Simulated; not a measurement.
# BNH (doublet): correlated methods under varied settings at distance B1–H3 = 0.940 Å

What do other methods and options give for BNH (doublet) at this geometry, and how long do they take?

Method: the settings change from run to run; program: unnamed code, Gaussian basis.

18 further runs of the same task are left out: 11 that didn't finish, 7 set aside as unsound or not needed. Runs told in other sessions of the task aren't counted.

## 1. The geometry

The geometry derives from a PBE0/def2-TZVP stationary point (not a proven minimum). One bond is set to the value named and the two fragments are kept rigid.

3 atoms, charge 0, spin multiplicity 2.

Atoms are counted from 1 here; the program's logs count them from 0.

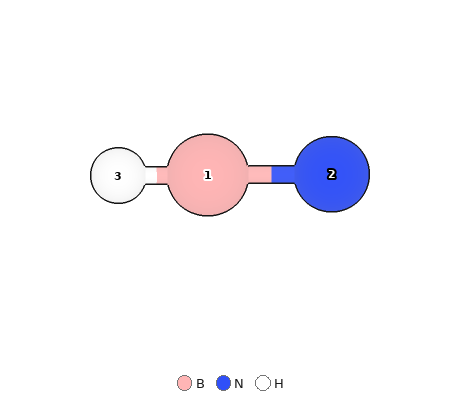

The structure; boron pink, nitrogen blue, hydrogen white; atoms are numbered from 1 in the order of the file.

## 2. CCSD(T) on ROHF/STO-3G

in.yaml reads:

```yaml
crystal:
  periodic: [false, false, false]
  atoms:
    - {symbol: B, position_ang: [0.000000, 0.000000, 0.121887]}
    - {symbol: N, position_ang: [0.000000, 0.000000, -1.183775]}
    - {symbol: H, position_ang: [0.000000, 0.000000, 1.061887]}
basis:
  gaussian: {orbitals: STO-3G}
magnetization: {spin_polarized: false, initial_magnetization: 1}
correlation: {method: ccsd_t, electrons: outside_noble_gas}
scf: {omitted_lower_state_checks: [cluster_reference]}
```

Launch:

```sh
$ dft run in.yaml --threads 1 --pin off --events-out ev --progress --plain --max-ram 2393MiB
```

Standard output, shortened:

```text
Functional definition: HF
  name "HF"
  cite "Fock, Z. Phys. 61, 126 (1930) doi:10.1007/BF01340294"
  parent pbe
[...]
142 factors; integrals over basis functions are off by at most 3.3e-5 eV
[...]
mean field -2137.45039033 eV, -78.5498530286 hartree, gradient 2.5e-6 eV, S^2 0.750000; 8 other end points of the search recorded, 0 dependent functions left out
2 core orbitals not correlated: weight in the atoms' cores, before any rotation towards them, 1.000 or more for the frozen orbitals, at most 0.000 for the correlated occupied ones
reference -2137.45039033 eV, -78.5498530286 hartree; 5, 4 occupied and 4, 5 virtual orbitals, 142 factors
second order -2.46627077 eV of doubles, -0.00762563 eV of singles
cycle   1  -2.73648953 eV  change   -2.6e-1 eV  update   7.6e-2
[...]
cycle  11  -2.97272967 eV  change   -2.0e-6 eV  update   6.2e-6
perturbative correction -0.08126106 eV, -0.0029862888 hartree
Total energy: -2140.50438106 eV, -78.6620851179 hartree
Checks for a lower state left out: cluster_reference
```

It took 0.39 s on 1 thread of Intel Xeon at 2.80GHz, shared host.

From the report: correlation -3.0540 eV; T1 0.022; largest double amplitude 0.17.

## 3. HF (ROHF)/6-31G

in.yaml reads:

```yaml
crystal:
  periodic: [false, false, false]
  atoms:
    - {symbol: B, position_ang: [0.000000, 0.000000, 0.121887]}
    - {symbol: N, position_ang: [0.000000, 0.000000, -1.183775]}
    - {symbol: H, position_ang: [0.000000, 0.000000, 1.061887]}
basis:
  gaussian: {orbitals: 6-31G}
magnetization: {spin_polarized: false, initial_magnetization: 1}
hamiltonian: {xc: hf}
output: {orbitals: {seedname: orbitals}}
```

Same command.

Standard output:

```text
Functional definition: HF
  name "HF"
  cite "Fock, Z. Phys. 61, 126 (1930) doi:10.1007/BF01340294"
  parent pbe
  exchange = exact_x
  correlation = 0
290 factors; integrals over basis functions are off by at most 1.2e-4 eV
mean field evaluation 1: about -2163.3629 eV, gradient 2.1e1 eV
mean field evaluation 2: about -2163.3653 eV, gradient 2.1e1 eV
mean field evaluation 4: about -2164.7440 eV, gradient 2.3e0 eV
mean field evaluation 8: about -2164.7861 eV, gradient 8.9e-2 eV
mean field evaluation 16: about -2163.0190 eV, gradient 1.3e1 eV
mean field evaluation 32: about -2163.6462 eV, gradient 4.9e-2 eV
mean field -2164.78628273 eV, -79.5544285455 hartree, gradient 9.6e-6 eV, S^2 0.750000; 0 other end points of the search recorded, 0 dependent functions left out
reference -2164.78628273 eV, -79.5544285455 hartree; 7, 6 occupied and 13, 14 virtual orbitals, 290 factors
Total energy: -2164.78628273 eV, -79.5544285455 hartree
```

It took 0.15 s on 1 thread of Intel Xeon at 2.80GHz, shared host.

## 4. MRCISD+Q(3,2)/6-31G

Edit in.yaml of step 3 so:

```diff
@@ -9,3 +9,2 @@
 magnetization: {spin_polarized: false, initial_magnetization: 1}
-hamiltonian: {xc: hf}
-output: {orbitals: {seedname: orbitals}}
+correlation: {method: fic_mrcisd_q, electrons: outside_noble_gas, active_space: {window: {electrons: 3, orbitals: 2}}}
```

The command is unchanged.

Standard output, shortened:

```text
Functional definition: HF
  name "HF"
  cite "Fock, Z. Phys. 61, 126 (1930) doi:10.1007/BF01340294"
  parent pbe
[...]
290 factors; integrals over basis functions are off by at most 1.2e-4 eV
[...]
mean field -2164.78628273 eV, -79.5544285455 hartree, gradient 2.9e-6 eV, S^2 0.750000; 6 other end points of the search recorded, 0 dependent functions left out
reference -2164.78628273 eV, -79.5544285455 hartree; 7, 6 occupied and 13, 14 virtual orbitals, 290 factors
state -2164.78628273 eV, -79.5544285455 hartree
contracted CI cycle   1: correlation 0.00000000 eV, 0.0000000000 hartree, residual 1.62e1 eV
contracted CI cycle   2: correlation -3.66252569 eV, -0.1345953367 hartree, residual 2.90e0 eV
contracted CI cycle   3: correlation -3.87007914 eV, -0.1422227853 hartree, residual 1.08e0 eV
contracted CI cycle   4: correlation -3.89571262 eV, -0.1431647983 hartree, residual 4.05e-1 eV
contracted CI cycle   5: correlation -3.89912302 eV, -0.1432901280 hartree, residual 1.25e-1 eV
contracted CI cycle   6: correlation -3.89947774 eV, -0.1433031637 hartree, residual 4.05e-2 eV
contracted CI cycle   7: correlation -3.89951329 eV, -0.1433044702 hartree, residual 1.39e-2 eV
contracted CI cycle   8: correlation -3.89951793 eV, -0.1433046409 hartree, residual 4.99e-3 eV
contracted CI cycle   9: correlation -3.89951858 eV, -0.1433046647 hartree, residual 1.79e-3 eV
contracted CI cycle  10: correlation -3.89951866 eV, -0.1433046677 hartree, residual 6.51e-4 eV
state -2164.78628273 eV, -79.5544285455 hartree; corrected -2168.99343048 eV, -79.7090383736 hartree
WARN: 1 active orbitals are nearly empty or full. The corrections depend on them more than the energy does, and are more stable in an active space without them
Total energy: -2168.99343048 eV, -79.7090383736 hartree
```

Run time: 0.3 s. Hardware: 1 thread of Intel Xeon at 2.80GHz, shared host.

From the report: 1 determinant; active occupations 2.00, 1.00. The report marks this result as in doubt.

## 5. MP2 on ROHF/STO-3G

in.yaml reads:

```yaml
crystal:
  periodic: [false, false, false]
  atoms:
    - {symbol: B, position_ang: [0.000000, 0.000000, 0.121887]}
    - {symbol: N, position_ang: [0.000000, 0.000000, -1.183775]}
    - {symbol: H, position_ang: [0.000000, 0.000000, 1.061887]}
basis:
  gaussian: {orbitals: STO-3G}
magnetization: {spin_polarized: false, initial_magnetization: 1}
hamiltonian: {pseudopotentials: {relativity: scalar}}
correlation: {method: mp2, electrons: valence}
scf: {lower_state_search: light}
```

The command is unchanged.

Standard output, shortened:

```text
Functional definition: HF
  name "HF"
  cite "Fock, Z. Phys. 61, 126 (1930) doi:10.1007/BF01340294"
  parent pbe
[...]
142 factors; integrals over basis functions are off by at most 3.3e-5 eV
[...]
mean field -2138.18456841 eV, -78.5768335755 hartree, gradient 2.5e-6 eV, S^2 0.750000; 8 other end points of the search recorded, 0 dependent functions left out
[...]
2 core orbitals not correlated: weight in the atoms' cores, before any rotation towards them, 1.000 or more for the frozen orbitals, at most 0.000 for the correlated occupied ones
reference -2138.18456841 eV, -78.5768335755 hartree; 5, 4 occupied and 4, 5 virtual orbitals, 142 factors
second order -2.46675404 eV of doubles, -0.00761952 eV of singles
Total energy: -2140.65894197 eV, -78.6677651268 hartree
Relativity: scalar
```

Run time: 0.18 s. Hardware: 1 thread of Intel Xeon at 2.80GHz, shared host.

## 6. MRCISD+Q(1,2)/6-31G

in.yaml reads:

```yaml
crystal:
  periodic: [false, false, false]
  atoms:
    - {symbol: B, position_ang: [0.000000, 0.000000, 0.121887]}
    - {symbol: N, position_ang: [0.000000, 0.000000, -1.183775]}
    - {symbol: H, position_ang: [0.000000, 0.000000, 1.061887]}
basis:
  gaussian: {orbitals: 6-31G}
magnetization: {spin_polarized: false, initial_magnetization: 1}
correlation: {method: fic_mrcisd_q, electrons: outside_noble_gas, active_space: {window: {electrons: 1, orbitals: 2}}}
```

The command is unchanged.

Standard output, shortened:

```text
Functional definition: HF
  name "HF"
  cite "Fock, Z. Phys. 61, 126 (1930) doi:10.1007/BF01340294"
  parent pbe
[...]
290 factors; integrals over basis functions are off by at most 1.2e-4 eV
[...]
mean field -2164.78628273 eV, -79.5544285455 hartree, gradient 2.9e-6 eV, S^2 0.750000; 6 other end points of the search recorded, 0 dependent functions left out
reference -2164.78628273 eV, -79.5544285455 hartree; 7, 6 occupied and 13, 14 virtual orbitals, 290 factors
state -2164.78628273 eV, -79.5544285455 hartree
contracted CI cycle   1: correlation 0.00000000 eV, 0.0000000000 hartree, residual 1.62e1 eV
contracted CI cycle   2: correlation -3.64196032 eV, -0.1338395732 hartree, residual 3.05e0 eV
contracted CI cycle   3: correlation -3.86939280 eV, -0.1421975628 hartree, residual 1.09e0 eV
contracted CI cycle   4: correlation -3.89604504 eV, -0.1431770145 hartree, residual 3.75e-1 eV
contracted CI cycle   5: correlation -3.89921270 eV, -0.1432934239 hartree, residual 1.11e-1 eV
contracted CI cycle   6: correlation -3.89949306 eV, -0.1433037267 hartree, residual 3.14e-2 eV
contracted CI cycle   7: correlation -3.89951561 eV, -0.1433045555 hartree, residual 1.00e-2 eV
contracted CI cycle   8: correlation -3.89951820 eV, -0.1433046507 hartree, residual 3.98e-3 eV
contracted CI cycle   9: correlation -3.89951863 eV, -0.1433046664 hartree, residual 1.28e-3 eV
state -2164.78628273 eV, -79.5544285455 hartree; corrected -2168.99342781 eV, -79.7090382756 hartree
WARN: 1 active orbitals are nearly empty or full. The corrections depend on them more than the energy does, and are more stable in an active space without them
Total energy: -2168.99342781 eV, -79.7090382756 hartree
```

Run time: 0.51 s. Hardware: 1 thread of Intel Xeon at 2.80GHz, shared host.

From the report: 1 determinant; active occupations 1.00, 0.00. The report marks this result as in doubt.

## 7. CCSDT(Q) on ROHF/6-31G

Edit in.yaml of step 6 so:

```diff
@@ -9,2 +9,3 @@
 magnetization: {spin_polarized: false, initial_magnetization: 1}
-correlation: {method: fic_mrcisd_q, electrons: outside_noble_gas, active_space: {window: {electrons: 1, orbitals: 2}}}
+correlation: {method: ccsdt_q, electrons: all}
+scf: {lower_state_search: light}
```

Launched as before.

Standard output, shortened:

```text
Functional definition: HF
  name "HF"
  cite "Fock, Z. Phys. 61, 126 (1930) doi:10.1007/BF01340294"
  parent pbe
[...]
444 factors; integrals over basis functions are off by at most 6.3e-8 eV
[...]
mean field -2164.78633962 eV, -79.5544306362 hartree, gradient 2.9e-6 eV, S^2 0.750000; 6 other end points of the search recorded, 0 dependent functions left out
[...]
determinant -2164.78633962 eV, -79.5544306362 hartree, with singles and doubles -2168.95559501 eV, -79.7076479458 hartree
determinant -2163.64616225 eV, -79.5125298906 hartree, with singles and doubles -2168.33879188 eV, -79.6849808488 hartree
reference -2164.78633962 eV, -79.5544306362 hartree; 7, 6 occupied and 13, 14 virtual orbitals, 444 factors
second order -3.75079055 eV of doubles, -0.01115828 eV of singles
cycle   1  -3.92676482 eV  change   -1.6e-1 eV  update   8.1e-2
[...]
cycle  17  -4.31696418 eV  change    5.2e-7 eV  update   2.9e-7
perturbative correction -0.01376176 eV, -0.0005057352 hartree
Total energy: -2169.11706555 eV, -79.7135818787 hartree
```

Run time: 4.8 s. Hardware: 1 thread of Intel Xeon at 2.80GHz, shared host.

From the report: correlation -4.3307 eV; T1 0.017; largest double amplitude 0.13.

## 8. All runs side by side

Where basis and cores are those of an earlier FCI/6-31G run (-2169.0567 eV), and the records show the same count of frozen orbitals and kind of state, the miss against it is given; a blank cell means that this couldn't be shown. † marks a result that the program doubts.

```csv
level,correlated,functions,energy (eV),from FCI (meV),time
CCSD(T) on ROHF/STO-3G,outside noble gas,11,-2140.5044,,0.39 s
HF (ROHF)/6-31G,,20,-2164.7863,4270.4,0.15 s
"MRCISD+Q(3,2)/6-31G †",outside noble gas,20,-2168.9934,63.3,0.3 s
MP2 on ROHF/STO-3G (relativity set),valence,11,-2140.6589,,0.18 s
"MRCISD+Q(1,2)/6-31G †",outside noble gas,20,-2168.9934,63.3,0.51 s
CCSDT(Q) on ROHF/6-31G,all,20,-2169.1171,,4.8 s
```

## 9. Results

| quantity | value |
| --- | --- |
| runs | 6 |
| quickest | HF (ROHF)/6-31G, 0.15 s |
| slowest | CCSDT(Q) on ROHF/6-31G, 4.8 s |

Total energies in different bases, with other cores or another treatment of relativity can't be set against each other. CCSDT(Q) on ROHF/6-31G took 32 times as long as HF (ROHF)/6-31G; the jobs differ in more than the method. Among the correlated runs with a miss given, it spans +63 to +63 meV. Hartree-Fock, CASSCF and CASCI lack dynamic correlation by design.
